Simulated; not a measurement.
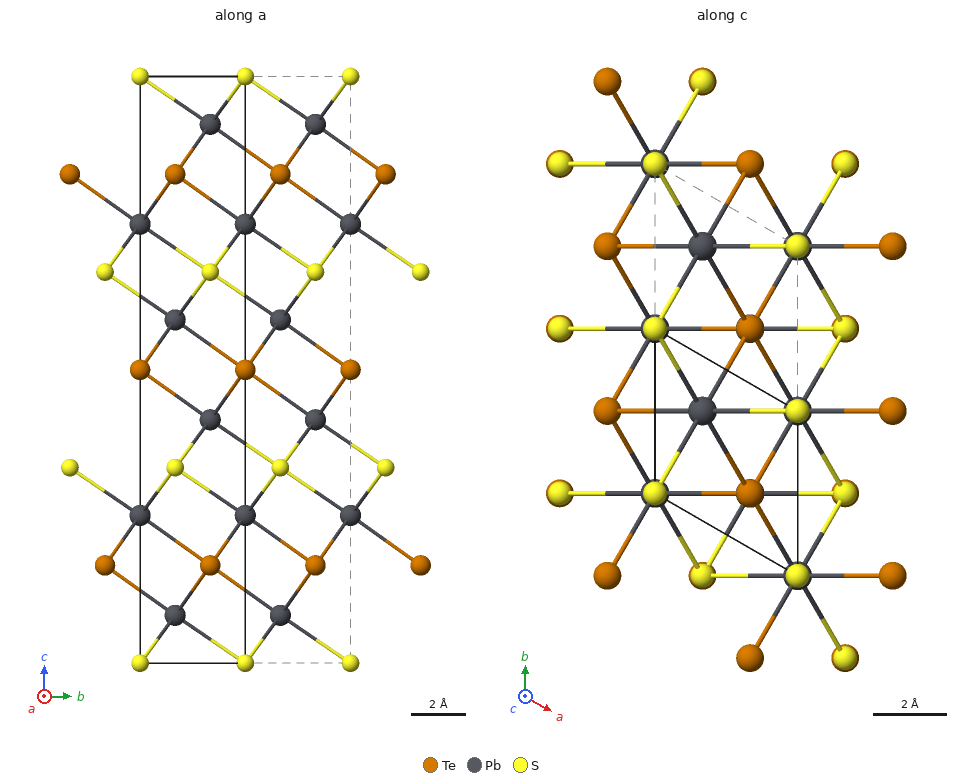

The image is a ball-and-stick drawing of a crystal, viewed along the a axis and along the c axis. The conventional unit cell (solid box) is repeated to 1×2×1 cells. Some atoms of the next cells are drawn as well.

TePb$_{2}$S, space group R-3m (No. 166), a = 4.52 Å, b = 4.52 Å, c = 21.81 Å, α = 90.00°, β = 90.00°, γ = 120.00°.

Theory: DFT PBE, scalar-relativistic, plane waves, PAW. Numerical settings: an energy cutoff of 420 eV, k-points about 0.18 Å⁻¹ apart, Gaussian smearing of 0.05 eV, no spin polarisation.

Question: Classify it as metallic or gapped, with the value.

Answer: A semiconductor at this level, with a gap of 0.71 eV on the k-mesh (the true edges may lie between mesh points, so the gap can be somewhat smaller).

Question: How far is the cell from zero pressure?

Answer: The computed pressure is -0.9 GPa (stretched: it would shrink).

Starting structure: a structure listed in the Materials Project. The cell was then strained or its atoms displaced on purpose. It was run through an electronic-structure code as a DFT input.

At this level of theory the cell isn't at rest (forces up to 0.9 eV/Å), so its distances can differ from those at equilibrium, the more so the softer the solid.

Time and hardware: the PBE single point behind this (4 atoms in its input) needed 44 s of wall time on one thread (processor not recorded). Launch command: `dft run input.yaml --threads 1 --pin off --max-ram 1331MiB --backend cpu --events-out ev --progress --plain --runs-dir out`. The program was a development build.
